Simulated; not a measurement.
# Magnetic state of RbCo2Se2 from several starts, part 2 of 2

Does RbCo2Se2 prefer parallel or opposed moments?

Plane-wave spin-polarised DFT; first run at PBEsol with U = 3.5 eV on Co d; each input names its own settings.

So far. Step 2 (Order 1, typed as ferro ++): The run ends ferromagnetic, with moments up to 2.09 μB. Step 3 (Run 2 (antiferro +−)): The run ends ferrimagnetic, with moments up to 2.01 μB, 17.1 meV an atom above the first run in free energy.

In doubt: couplings from runs with rigid moments are approximate, which bears on exchange couplings and what follows from them.

## 4. Order 3, typed as antiferro q=(0,0,1/2) +−+−

Level of this step: PBEsol with U = 3.5 eV on Co d; plane-wave spin-polarised DFT, collinear, default PAW files, self-consistent single point.

Wavevectors q are in fractions of the reciprocal vectors of the first cell as typed.

The shells start from the occupation matrices of the lowest run so far, in the hope that the orders share one orbital state.

The cell is doubled to 10 atoms to hold this order.

Input file input.yaml:

```yaml
crystal:
  lattice:
    - [-1.958715, 1.958715, 6.976112]
    - [1.958715, -1.958715, 6.976112]
    - [3.91743, 3.91743, -13.952224]
  atoms:
    - { symbol: Rb, position: [0.0, 0.0, 0.0] }
    - { symbol: Rb, position: [0.0, 0.0, 0.5] }
    - { symbol: Co, position: [0.75, 0.25, 0.25], spin: 3.0 }
    - { symbol: Co, position: [0.75, 0.25, 0.75], spin: -3.0 }
    - { symbol: Co, position: [0.25, 0.75, 0.25], spin: 3.0 }
    - { symbol: Co, position: [0.25, 0.75, 0.75], spin: -3.0 }
    - { symbol: Se, position: [0.344085, 0.344085, 0.0] }
    - { symbol: Se, position: [0.344085, 0.344085, 0.5] }
    - { symbol: Se, position: [0.655915, 0.655915, 0.0] }
    - { symbol: Se, position: [0.655915, 0.655915, 0.5] }
magnetization:
  spin_polarized: true
kpoints:
  mp_grid: { grid: [10, 10, 5] }
hamiltonian:
  xc: pbesol
  hubbard:
    occupation_matrices:
      a1_more:
        matrix:
          - [0.9881, 0.0, 0.0, 0.0, 0.0]
          - [0.0, 0.9816, 0.0, 0.0, 0.0]
          - [0.0, 0.0, 0.9816, 0.0, 0.0]
          - [0.0, 0.0, 0.0, 0.9741, 0.0]
          - [0.0, 0.0, 0.0, 0.0, 0.9873]
      a1_less:
        matrix:
          - [0.9479, 0.0, 0.0, 0.0, 0.0]
          - [0.0, 0.1917, 0.0, 0.0, 0.0]
          - [0.0, 0.0, 0.1917, 0.0, 0.0]
          - [0.0, 0.0, 0.0, 0.8349, 0.0]
          - [0.0, 0.0, 0.0, 0.0, 0.7229]
      a2_more:
        matrix:
          - [0.9882, 0.0, 0.0, 0.0, 0.0]
          - [0.0, 0.9798, 0.0, 0.0, 0.0]
          - [0.0, 0.0, 0.9798, 0.0, 0.0]
          - [0.0, 0.0, 0.0, 0.9775, 0.0]
          - [0.0, 0.0, 0.0, 0.0, 0.9925]
      a2_less:
        matrix:
          - [0.9314, 0.0, 0.0, 0.0, 0.0]
          - [0.0, 0.3988, 0.0, 0.0, 0.0]
          - [0.0, 0.0, 0.3988, 0.0, 0.0]
          - [0.0, 0.0, 0.0, 0.9258, 0.0]
          - [0.0, 0.0, 0.0, 0.0, 0.1936]
    sites:
      - { site: 2, l: d, u_eff: 3.5, starting_ns: [{ spin: up, occupation_matrix: a1_more }, { spin: down, occupation_matrix: a1_less }] }
      - { site: 3, l: d, u_eff: 3.5, starting_ns: [{ spin: up, occupation_matrix: a1_less }, { spin: down, occupation_matrix: a1_more }] }
      - { site: 4, l: d, u_eff: 3.5, starting_ns: [{ spin: up, occupation_matrix: a2_more }, { spin: down, occupation_matrix: a2_less }] }
      - { site: 5, l: d, u_eff: 3.5, starting_ns: [{ spin: up, occupation_matrix: a2_less }, { spin: down, occupation_matrix: a2_more }] }
    projectors: ortho-atomic
scf:
  occupations: { method: fermi_dirac, width: 0.1 }
  lower_state_search: "off"
checkpoint:
  write: ground.run
  compress: false
  write_wavefunctions: false
  write_every: 100000
```

The run is started by

```console
> dft run input.yaml --threads 4 --pin off --max-ram 8192MiB --backend cpu --events-out ev --progress --plain --runs-dir out
```

Numbers of over 12 decimals in the logs are rounded to 6 here.

What it wrote:

```text
Warning: crystal.symmetry: narrowed to the stabiliser of the occupation matrices — unitary ops 8 → 4, anti-unitary 8 → 4; lowered by the specified shells (site 2, l: d), (site 3, l: d), (site 4, l: d), (site 5, l: d); largest admitted image defect 8.9e-16, smallest excluded 5.3e-1 — at a splitting's scale: the group the occupation matrices' own texture admits
[...]
SCF iter  46: F=—  HF=-48499.317490 eV  |F-HF|=—  |Δ(HF+E_count)|=   4.41e-3  Δρ=2.74e-3 (↑2.74e-3 ↓2.74e-3)  dr2=2.67e-2  dr2_m=7.51e-3  M=0.000 μB ∫|m|=8.047 μB  ethr=2.61e-8  ⟨swp⟩=1.4  Hψ=31729  notcnv=0
Mixer restart at iter 46: flushing history
iteration 46: the SCF's residuals had fallen too slowly under its mixing. It goes on by minimising its free energy, and can end on another state than longer mixing would; under `scf.algorithm: density_mixing` no SCF does so, but by `scf.convergence.dm_fallback`
```

It took 5 min on 4 threads of Arm Neoverse V2, shared host; peak memory 4.4 GiB.

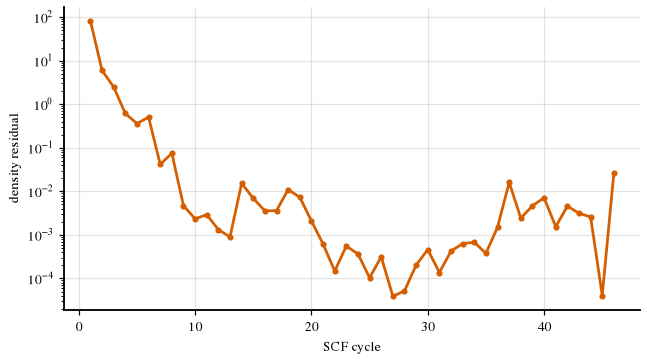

Residual by cycle in this run.

The run was cut off at its time limit.

After 46 cycles the residual stands at 0.027.

## 5. Start 4: antiferro q=(0,1/2,0) +−+−

To compare like with like, the orbital state of the lowest run so far is carried over.

This order needs a doubled cell of 10 atoms.

input.yaml, the sections that differ from step 4:

```yaml
crystal:
  lattice:
    - [-1.958715, 1.958715, 6.976112]
    - [3.91743, -3.91743, 13.952224]
    - [1.958715, 1.958715, -6.976112]
  atoms:
    - { symbol: Rb, position: [0.0, 0.0, 0.0] }
    - { symbol: Rb, position: [0.0, 0.5, 0.0] }
    - { symbol: Co, position: [0.75, 0.125, 0.5], spin: 3.0 }
    - { symbol: Co, position: [0.75, 0.625, 0.5], spin: -3.0 }
    - { symbol: Co, position: [0.25, 0.375, 0.5], spin: 3.0 }
    - { symbol: Co, position: [0.25, 0.875, 0.5], spin: -3.0 }
    - { symbol: Se, position: [0.344085, 0.1720425, 0.0] }
    - { symbol: Se, position: [0.344085, 0.6720425, 0.0] }
    - { symbol: Se, position: [0.655915, 0.3279575, 0.0] }
    - { symbol: Se, position: [0.655915, 0.8279575, 0.0] }
kpoints:
  mp_grid: { grid: [10, 5, 10] }
# magnetization, hamiltonian, scf, checkpoint: as in step 4
```

What it wrote:

```text
Warning: crystal.symmetry: narrowed to the stabiliser of the occupation matrices — unitary ops 4 → 2, anti-unitary 4 → 2; lowered by the specified shells (site 2, l: d), (site 3, l: d), (site 4, l: d), (site 5, l: d); largest admitted image defect 4.4e-16, smallest excluded 5.3e-1 — at a splitting's scale: the group the occupation matrices' own texture admits
[...]
SCF iter  44: F=—  HF=-48499.344529 eV  |F-HF|=—  |Δ(HF+E_count)|=   5.21e-5  Δρ=1.19e-4 (↑1.19e-4 ↓1.19e-4)  dr2=2.70e-5  dr2_m=1.77e-5  M=0.000 μB ∫|m|=8.730 μB  β_m=0.88  ethr=2.14e-8  ⟨swp⟩=3.2  Hψ=33511  notcnv=0  defer=1536
SCF iter  45: F=—  HF=-48499.344618 eV  |F-HF|=—  |Δ(HF+E_count)|=   8.89e-5  Δρ=4.87e-5 (↑4.87e-5 ↓4.87e-5)  dr2=1.05e-5  dr2_m=1.18e-6  M=0.000 μB ∫|m|=8.732 μB  β_m=0.94  ethr=1.80e-8  ⟨swp⟩=2.0  Hψ=23624  notcnv=0  defer=1536
Error: SIGTERM received: cancelled by the caller after 45 completed SCF iterations
```

Elapsed: 5 min, on 4 threads; peak memory 3.8 GiB.

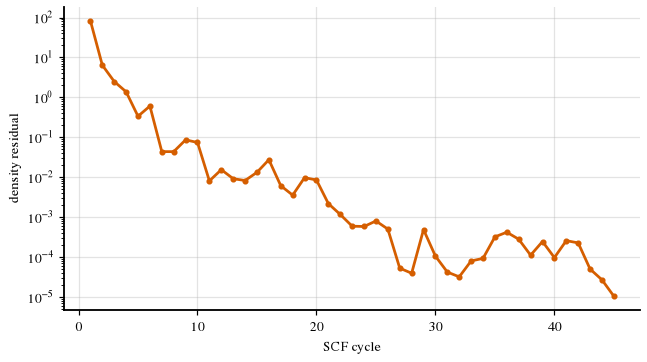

Residual by cycle in this run.

The run was cut off at its time limit.

After 45 cycles the residual stands at 1.0e-5.

The program's message: “Error: SIGTERM received: cancelled by the caller after 45 completed SCF iterations”

## 6. Energies of the orders

Lowest of the starts tried; no proof of the ground state. Ranking, by row:

```
 typed order    final state  order kept  energy over the lowest (meV an atom)  energy (meV a magnetic atom)  largest moment (μB)  net moment (μB a cell)  atoms
    ferro ++  ferromagnetic         yes                                     0                             0                2.088                   4.716      5
antiferro +-  ferrimagnetic         yes                                 17.07                         42.67                2.009                  -0.478      5
```

## 7. Results

```yaml
lowest_of_the_finished_runs: ferromagnetic (typed ferro ++)
largest_site_moment_in_that_state: 2.09 μB
net_moment_a_cell_in_that_state: 4.72 μB
next_state: ferrimagnetic, 42.7 meV a magnetic atom higher
```

**Reading.** Of the runs that finished, the ferromagnetic state from the start «ferro ++» lies lowest, with moments up to 2.09 μB, 43 meV a magnetic atom below the next, a ferrimagnetic state. A coupling run on the lowest state with moments reads a negative rotation (-40 meV a cell at q = (0.25, -0.25, -0.50) of its cell, a point of a coarse mesh), so another order, collinear or not, may lie lower; for orders in the ranking the self-consistent energies outweigh this reading. Not in the ranking, since the run did not finish: «antiferro q=(0,0,1/2) +−+−» and «antiferro q=(0,1/2,0) +−+−». When it was cut, «antiferro q=(0,0,1/2) +−+−» had a Harris–Foulkes energy 23 meV an atom below the lowest ranked state, so the ranking may miss the ground state. When it was cut, «antiferro q=(0,1/2,0) +−+−» had a Harris–Foulkes energy 26 meV an atom below the lowest ranked state, so the ranking may miss the ground state.

To bear in mind: Only free energies at a smearing of 0.1 eV are compared; with states at the Fermi level the differences shift at zero width. Only 2 distinct end states were reached, which is no proof of the ground state: further patterns and wavevectors are not in the ranking. The cell is a computed entry of a database, at its computed volume; whether it is the phase that this substance takes at low temperature was not checked, so the results belong to this structure alone. This state has no gap, for one spin at least. Whether the real crystal is a metal was not checked: correlation or a distortion that this level or cell lacks can open a gap in such compounds, and a U can create order in a metal.

[Logs and program files are shortened in this print: banners, set-up blocks, solver, clock and traceback lines can be left out without a mark of their own.]

[Logs are printed without paths, hosts, clocks, repeated set-up lines and the standing remarks that a program may print on its own settings, such as how far it seeks lower states.]

[Hosts, paths, dates, database ids (printed as entryN), source tags and the programs' standing remarks are cut or masked in the printed files.]

[Where a cell is said to come from a database of computed structures, the database is the Materials Project.]
